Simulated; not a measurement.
# Lattice dynamics of ThH2 (I4/mmm), part 2 of 2

How does ThH2 (I4/mmm) vibrate, and is this structure a minimum?

DFT PBEsol, scalar-relativistic, plane waves, PAW.

So far. Step 3 (Tight relaxation): The forces vanish by symmetry. The volume is held at 14.09 Å³/atom, so a pressure of -6.01 GPa remains at this level. Step 4 (Modes at Γ): Before it was imposed, the acoustic sum rule was missed by 5.5e-5 eV/Å². Small misses are needed for a sound result but don't prove that mesh and cutoff are converged. The lowest optical mode is real, 869 cm⁻¹.

### Step 5. Phonons on a q mesh

Stability and thermal properties need the whole zone. Linear response on a 4×4×4 q mesh gives force constants as far as a supercell of that size would.

Input file input.yaml:

```yaml
crystal:
  lattice:
    - [-2.0488109356, 2.0488109356, 2.5179200983]
    - [2.0488109356, -2.0488109356, 2.5179200983]
    - [2.0488109356, 2.0488109356, -2.5179200983]
  atoms:
    - { symbol: Th, position: [0.0, 0.0, 0.0] }
    - { symbol: H, position: [0.75, 0.25, 0.5] }
    - { symbol: H, position: [0.25, 0.75, 0.5] }
kpoints:
  mp_grid: { grid: [16, 16, 16] }
hamiltonian:
  xc: pbesol
scf:
  occupations: { method: methfessel_paxton, width: 0.2 }
output:
  eigenvalues: true
phonons:
  method: dfpt
  qmesh: [4, 4, 4]
  temperatures: { t_max: 400, t_step: 50 }
  qpath:
    path:
      - [[0.0, 0.0, 0.0], [0.0, 0.0, 0.5], [0.25, 0.25, 0.25], [0.0, 0.5, 0.0], [0.0, 0.0, 0.0], [0.5, 0.5, -0.5], [0.41552359, 0.58447641, -0.41552359]]
      - [[-0.41552359, 0.41552359, 0.41552359], [0.0, 0.0, 0.0]]
      - [[0.0, 0.0, 0.5], [-0.33104717, 0.33104717, 0.5]]
      - [[0.5, 0.5, -0.33104717], [0.5, 0.5, -0.5]]
    npoints: 10
```

Command:

```bash
$ dft run input.yaml --threads 4 --pin off --max-ram 16384MiB --backend cpu --events-out ev --progress --plain --runs-dir out
```

Numbers of over 12 decimals in the logs are rounded to 6 here.

The program printed:

```text
Warning: phonons: the dynamical matrix that this run interpolates holds no multipole term above the dipole-dipole one, and a site of this crystal is no centre of inversion, so its interpolated transverse optical and acoustic branches and sound speeds can stay off near Gamma, and the density of states and the thermodynamics with them. What a run solves at a wave vector of phonons.qpoints, Gamma apart, where the deck admits one, is free of this, and under fd what a larger phonons.supercell samples
[...]
Crystal: 3 atoms, lattice volume = 42.277 Å³
Basis set: ecut = 420 eV, 845 PW (Γ), exchange–correlation on 54×54×54 points (8 copies of the dense FFT grid, shifted against one another)
Bands: 11, of which v1, the nominal top of the filled ones, is band 7 counted from 1 (6 counted from 0)
Symmetry: 16 space group operations
k-points: 349 of 4096
[...]
SCF iter   1: F=—  HF=-13088.909346 eV  |F-HF|=—  |Δ(HF+E_count)|=         —  Δρ=7.18e-3  dr2=1.54e-2  ethr=1.77e-3  ⟨swp⟩=4.9  Hψ=39017  notcnv=0
[...]
SCF iter   8: F=-13088.904705 eV  HF=-13088.904705 eV  |F-HF|=0.00e0  |Δ(HF+E_count)|=  5.46e-11  S|Δr|=    0.00e0  Δρ=9.15e-8  dr2=2.76e-12  ethr=1.00e-12  ⟨swp⟩=9.7  Hψ=23388  notcnv=0
SCF 1 converged in 8 iterations: F = -13088.904705 eV  dr2 = 2.76e-12
[...]
SCF iter   1: F=—  HF=-13088.904705 eV  |F-HF|=—  |Δ(HF+E_count)|=         —  Δρ=2.80e-7  dr2=2.16e-11  ethr=2.33e-8  ⟨swp⟩=4.1  Hψ=32744  notcnv=0
eigensolver tolerance schedule: the retry pair's looser diagonalisation over-reported the residual by 150897.09 of it (diagonalisation noise at an unbounded share of the residual, at the tolerance the schedule requests for it); recorded, not acted on — ethr = c·dr2/N_el stays at c = 1.0e-1
[...]
SCF iter   2: F=—  HF=-13088.904705 eV  |F-HF|=—  |Δ(HF+E_count)|=   2.96e-7  S|Δr|=    0.00e0  Δρ=1.05e-7  dr2=3.07e-12  ethr=1.00e-12  ⟨swp⟩=1.9  Hψ=15936  notcnv=0
SCF iter   3: F=-13088.904705 eV  HF=-13088.904705 eV  |F-HF|=1.82e-12  |Δ(HF+E_count)|=  5.46e-12  S|Δr|=    0.00e0  Δρ=7.01e-8  dr2=1.38e-12  ethr=1.00e-12  ⟨swp⟩=1.0  Hψ=9074  notcnv=0
SCF 2 converged in 3 iterations: F = -13088.904705 eV  dr2 = 1.38e-12
phonons: the bands overlap, so this run is a metal and interpolates without the dipole-dipole term. If the crystal is really an insulator or semiconductor, its LO-TO splitting is missing
NSCF: frozen V_eff on 349 k-points
WARN: eigensolver did not converge in 5 slots of this pass, the one above among them; of largest residual over every band (k=207): 1 band(s) unlocked (lowest unlocked band 14, counted from 0; max residual 7.48e-4 eV among the unlocked bands, 7.48e-4 eV over every band); of lowest unlocked band (k=16): band 14
[...]
DFPT response loops at q = (0, 0, 0) (fractional): preconditioner auto → Kerker (q_TF=auto, 2.269 Å⁻¹) (partly filled bands, converged f_vac=0.000); β = 1.00, the filter's whole step (`scf.mixing.beta` (0.50) is not read by the response loops under this deck's `scf.mixing.preconditioner`; to damp them name `kerker` or `kerker_dos`, under which they read `scf.mixing.beta`, and type it under 1.00, their step now; both keys bind the ground state too); Broyden in place of MSR1
[...]
SCF converged after 8 iterations
[...]
Free energy (F): -13088.904705 eV
[...]
Internal energy: -13088.904594 eV  (E = F + TS)
E sigma→0 (E₀):  -13088.904677 eV
Entropy (-TS):   -0.000111 eV (-0.037 meV/atom)
Fermi energy:    12.355600 eV
[...]
--- Band table (eV; the first three rows and the last of 349) ---
  k-point 0: bands = [... 3 lower, -5.0723, 4.3030, 8.7074, 12.2493, 12.2493, 13.1598, 13.3672, 13.3672, ... 4 higher]
  k-point 1: bands = [... 3 lower, -5.0910, 4.4492, 8.5699, 12.3344, 12.4094, 13.0857, 13.1641, 13.4952, ... 4 higher]
  k-point 2: bands = [... 3 lower, -5.1434, 4.8662, 8.2352, 12.5721, 12.6553, 12.7958, 13.0240, 13.7004, ... 4 higher]
  k-point 348: bands = [... 3 lower, -5.7153, 5.7662, 9.5502, 9.6010, 13.5612, 13.5982, 13.5982, 14.4684, ... 4 higher]
--- Phonons (Γ-DFPT): 4 representative perturbations + reference (Σ response iterations 12) ---
  ASR residual: 5.173e-5 → 0.000e0 eV/Å²; symmetrization residual: 1.965e-7 eV/Å²
  ASR residual per site (eV/Å²): 5.17e-5 1.44e-5 1.44e-5
  Γ frequencies (cm⁻¹): 0.00 0.00 0.00 868.94 878.53 878.53 946.88 946.88 970.58
--- Phonons (arbitrary-q DFPT): 13 irreducible q on the 4×4×4 mesh ---
  q = [0.0000, 0.0000, 0.0000] (star 1, of the zone-centre solve; hermiticity 6.93e-8, symmetrization 9.86e-15): 0.00 0.00 0.00 868.94 878.53 878.53 946.88 946.88 970.58
  q = [0.0000, 0.0000, 0.2500] (star 4, 4 solved perturbations in 6672 linear systems a pass and spin channel, the states on 2176 of 4096 k-point pairs; hermiticity 3.38e-8, symmetrization 7.07e-14): 54.31 57.07 88.36 851.05 876.78 913.33 934.77 936.52 969.04
[...]
q = [0.0000, 0.2500, 0.0000] (star 8, 6 solved perturbations on 2176 of 4096 k-point pairs; hermiticity 4.06e-8, symmetrization 2.91e-14): 32.04 44.31 82.47 866.15 869.88 890.23 944.75 949.22 960.08
[...]
sum rule: each row above includes the acoustic sum rule's correction from the zone centre's row sums; it moved no ω² by more than (1.97 cm⁻¹)²
  mesh force constants: q→R imaginary residual 8.14e-19; ASR residual 5.173e-5 → 0.000e0 eV/Å²; symmetrization residual 2.220e-15 eV/Å²
  interpolated dispersion: 94 rows × 9 modes
  density of states and harmonic sums: on the 20×20×24 q-mesh, interpolated from the force constants of a 4×4×4 supercell (no non-analytic term)
  largest difference from the sums on the solved wave vectors: F 5.62e-3 eV, S 1.81e-5 and C_V 4.01e-6 eV/K
  zero-point energy: 0.353921 eV/cell   skipped modes (ω ≤ 0): 3   left out of the sums: 3.47e-5 of the cell's modes: C_V's classical limit lies that fraction below 3 k_B per atom; for a crystal, a wire or a layer, F and S can be off by more, and a phonons.interpolated_qmesh denser along its periods is the remedy for the sampling
```

It took 20 min on 4 threads of Intel Xeon Platinum 8259CL at 2.50GHz (Skylake/Cascade Lake), shared host; peak memory 6.2 GiB.

This step gave:

| Item | Value |
| --- | --- |
| sum-rule residual before enforcement | 5.17e-5 eV/Å² |
| lowest frequency on the path | 0 cm⁻¹ |
| highest frequency on the path or at a solved wavevector | 1004 cm⁻¹ |
| mean frequency | 634.4 cm⁻¹ |
| Debye temperature (second moment) | 1386 K |
| logarithmic mean frequency | 396.7 cm⁻¹ |
| lowest mode on the q mesh (acoustic modes at Γ apart) | 32.04 cm⁻¹ |
| zero-point energy per atom | 118.0 meV |
| heat capacity at 300 K | 12.34 J/(mol atoms K) |
| vibrational entropy at 300 K | 17.99 J/(mol atoms K) |
| edges of the widest gap between branches, on path and mesh | 127.9, 838.9 cm⁻¹ |

Frequencies (cm⁻¹) solved at each irreducible wavevector; negative means imaginary. Frequencies by wavevector, by row:

| q in reciprocal lattice units | star | mode 1 | mode 2 | mode 3 | mode 4 | mode 5 | mode 6 | mode 7 | mode 8 | mode 9 |
| --- | --- | --- | --- | --- | --- | --- | --- | --- | --- | --- |
| 0 0 0 | 1 | 0 | 0 | 0 | 868.9 | 878.5 | 878.5 | 946.9 | 946.9 | 970.6 |
| 0 0 0.25 | 4 | 54.3 | 57.1 | 88.4 | 851 | 876.8 | 913.3 | 934.8 | 936.5 | 969 |
| 0 0 -0.5 | 2 | 87.5 | 90.9 | 127.9 | 878.7 | 893.1 | 900.6 | 904.8 | 937.2 | 974.4 |
| 0 0.25 0 | 8 | 32 | 44.3 | 82.5 | 866.1 | 869.9 | 890.2 | 944.8 | 949.2 | 960.1 |
| 0 0.25 0.25 | 16 | 66.8 | 83.8 | 117.4 | 864.9 | 875.8 | 880.8 | 925.1 | 941.3 | 985.3 |
| 0 -0.5 0 | 4 | 53.8 | 81.9 | 121.8 | 870.3 | 880 | 898.6 | 932.9 | 944.4 | 960.3 |
| 0 -0.5 0.25 | 8 | 45.2 | 87.9 | 107.7 | 857.5 | 862.7 | 906.7 | 912 | 950.4 | 970.9 |
| 0.25 0.25 0.25 | 2 | 36.5 | 105.2 | 105.2 | 848.2 | 872.1 | 911.7 | 911.7 | 944.6 | 1004 |
| 0.25 0.25 -0.25 | 2 | 64.9 | 64.9 | 70.7 | 850.5 | 850.5 | 911.4 | 923.3 | 953.9 | 953.9 |
| 0.25 -0.5 -0.5 | 8 | 79.7 | 90.6 | 114 | 850.5 | 864 | 878.6 | 923.2 | 939 | 980.7 |
| 0.25 -0.25 0.25 | 4 | 59.1 | 76.2 | 103.2 | 844.3 | 866.5 | 879.8 | 927 | 944.6 | 992.2 |
| 0.25 -0.25 -0.5 | 4 | 88.3 | 101.3 | 114.3 | 844.3 | 855.1 | 904.9 | 908.8 | 925.4 | 1001 |
| -0.5 -0.5 -0.5 | 1 | 99.5 | 99.5 | 124.2 | 839 | 870.5 | 870.5 | 927.7 | 927.7 | 975.8 |

Interpolated from a 4×4×4 q mesh. The phonon branches at the labelled points (cm⁻¹):

| point | branch 1 | branch 2 | branch 3 | branch 4 | branch 5 | branch 6 | branch 7 | branch 8 | branch 9 |
| --- | --- | --- | --- | --- | --- | --- | --- | --- | --- |
| Γ | 0 | 0 | 0 | 869 | 878 | 878 | 947 | 947 | 971 |
| X | 88 | 91 | 128 | 879 | 893 | 901 | 905 | 937 | 974 |
| P | 37 | 105 | 105 | 848 | 872 | 912 | 912 | 945 | 1004 |
| N | 54 | 82 | 122 | 870 | 880 | 899 | 933 | 944 | 960 |
| Γ | 0 | 0 | 0 | 869 | 878 | 878 | 947 | 947 | 971 |
| M | 100 | 100 | 124 | 839 | 870 | 870 | 928 | 928 | 976 |
| S | 97 | 101 | 117 | 840 | 866 | 872 | 919 | 932 | 989 |
| jump to S0 | 97 | 101 | 117 | 840 | 866 | 872 | 919 | 932 | 989 |
| Γ | 0 | 0 | 0 | 869 | 878 | 878 | 947 | 947 | 971 |
| jump to X | 88 | 91 | 128 | 879 | 893 | 901 | 905 | 937 | 974 |
| R | 93 | 107 | 111 | 840 | 855 | 888 | 920 | 927 | 995 |
| jump to G′ | 93 | 107 | 111 | 840 | 855 | 888 | 920 | 927 | 995 |
| M | 100 | 100 | 124 | 839 | 870 | 870 | 928 | 928 | 976 |

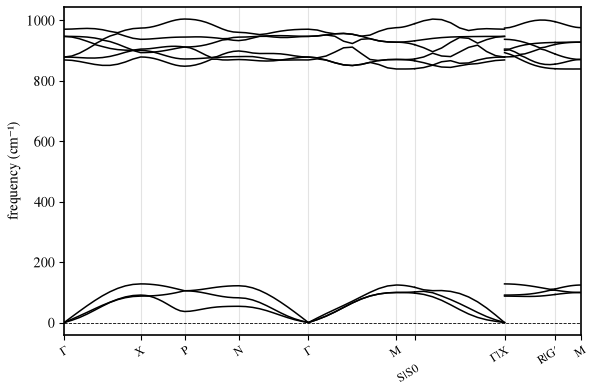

Phonon branches along the path.

The phonon density of states has structure finer than the step of the table below, so its rows give means over 50 cm⁻¹, whole bins alone (the curve runs from 5 to 1005 cm⁻¹). Peaks (cm⁻¹: height): 85.0: 0.0486, 115.0: 0.0498, 865.0: 0.0774, 945.0: 0.0649.

Tetrahedra on a 20×20×24 mesh, mean over bins of 10 cm-1. Interpolated from a 4×4×4 q mesh. The phonon density of states by wavenumber; means over each step:

```
wavenumber (cm⁻¹)  phonon density of states (1/cm⁻¹/cell)
               50                                  0.0212
              100                                  0.0365
              150                                  7.1e-4
              200                                       0
              250                                       0
              300                                       0
              350                                       0
              400                                       0
              450                                       0
              500                                       0
              550                                       0
              600                                       0
              650                                       0
              700                                       0
              750                                       0
              800                                       0
              850                                  0.0353
              900                                  0.0348
              950                                  0.0396
```

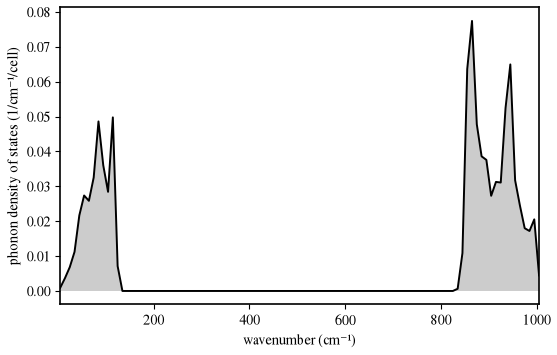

Phonon density of states, plotted against wavenumber.

The partial phonon density of states has structure finer than the step of the table below, so its rows give means over 50 cm⁻¹, whole bins alone (the curve runs from -10 to 1044 cm⁻¹). Peaks (cm⁻¹: height): H 865.1: 0.0669, 944.7: 0.0549; Th 89.4: 0.0410.

Phonopy on the run's constants, 17x17x19 mesh, Gaussian sigma 7.5 cm-1. Interpolated from a 4×4×4 q mesh. Table of partial phonon density of states by wavenumber; means over each step; values in 1/cm⁻¹/cell:

```
wavenumber (cm⁻¹)       H       Th
               50  1.1e-4   0.0213
              100  7.6e-5   0.0348
              150  4.2e-7  0.00192
              200       0        0
              250       0        0
              300       0        0
              350       0        0
              400       0        0
              450       0        0
              500       0        0
              550       0        0
              600       0        0
              650       0        0
              700       0        0
              750       0        0
              800  2.2e-5        0
              850  0.0342   1.3e-4
              900  0.0361   5.8e-5
              950  0.0390   1.3e-5
             1000  0.0104   1.2e-6
```

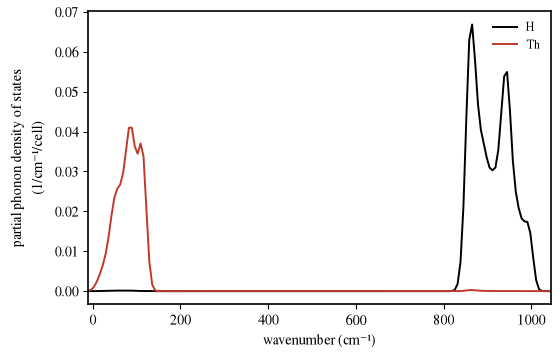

Partial phonon density of states against wavenumber.

Harmonic thermodynamic functions per atom, from the density of states. Interpolated from a 4×4×4 q mesh. Thermodynamic functions, by row:

```csv
T (K),F_vib (meV/atom),S (J/mol-atom/K),C_V (J/mol-atom/K)
0,118,0,0
50,117.3,3.637,5.34
100,114.2,8.139,7.366
200,102.6,13.71,9.1
300,86.15,17.99,12.34
400,65.41,21.99,15.54
```

Harmonic mean-square displacement, third of the trace. Interpolated from a 4×4×4 q mesh. Mean square displacements, by row:

| T (K) | Th1 U_eq (Å²) | H2 U_eq (Å²) | H3 U_eq (Å²) |
| --- | --- | --- | --- |
| 0 | 0.00109 | 0.01893 | 0.01893 |
| 100 | 0.00418 | 0.02143 | 0.02143 |
| 300 | 0.0121 | 0.02786 | 0.02786 |
| 600 | 0.02411 | 0.04107 | 0.04107 |

Symmetry leaves 13 wavevectors to solve. The lowest mode among them, the acoustic zeros apart, lies at q = (0, 0.25, 0) and is real, 32.0 cm⁻¹.

### Step 6. What came out

```
space group after relaxation (within 0.01 Å)            : I4/mmm
volume per atom                                         : 14.1 Å³
electronic character                                    : no gap on this mesh
highest optical mode at the zone centre (no LO-TO term) : 971 cm⁻¹
lowest optical zone-centre mode                         : 869 cm⁻¹
lowest mode on the q mesh (acoustic modes at Γ apart)   : 32.0 cm⁻¹
highest frequency on the path or at a solved wavevector : 1004 cm⁻¹
zero-point energy per atom                              : 118 meV
heat capacity at 300 K                                  : 12.3 J/(mol atoms K)
vibrational entropy at 300 K                            : 18.0 J/(mol atoms K)
Debye temperature (second moment)                       : 1386 K
imaginary modes on the 4×4×4 q mesh                     : none
```

In words: The structure is a minimum as far as tested: no mode is imaginary at the 13 irreducible wavevectors of the 4×4×4 mesh, and the softest away from the acoustic zeros lies at 32 cm⁻¹. The optical modes at Γ span 869 to 971 cm⁻¹. The highest mode in this list at Γ, 970.6 cm⁻¹, is mostly motion of H (100 % of the kinetic energy). On the path and the mesh, the widest gap between branches runs from 128 to 839 cm⁻¹. The volume was held at that of the database entry and not relaxed, so the modes belong to a cell under -6.01 GPa at this level. With no gap, or one that is small against the smearing, the frequencies hang on the k mesh and the smearing, most of all near Kohn anomalies. Spin-orbit coupling is left out, which can matter for the heavy elements here. A phonon run warned that its eigensolver left some bands unconverged in a pass. These are harmonic frequencies at zero temperature: anharmonic shifts, linewidths and thermal expansion are left out.

[Logs are printed without paths, hosts, clocks, repeated set-up lines and the standing remarks that a program may print on its own settings, such as how far it seeks lower states.]

[Hosts, paths, dates, database ids (printed as entryN), source tags and the programs' standing remarks are cut or masked in the printed files.]
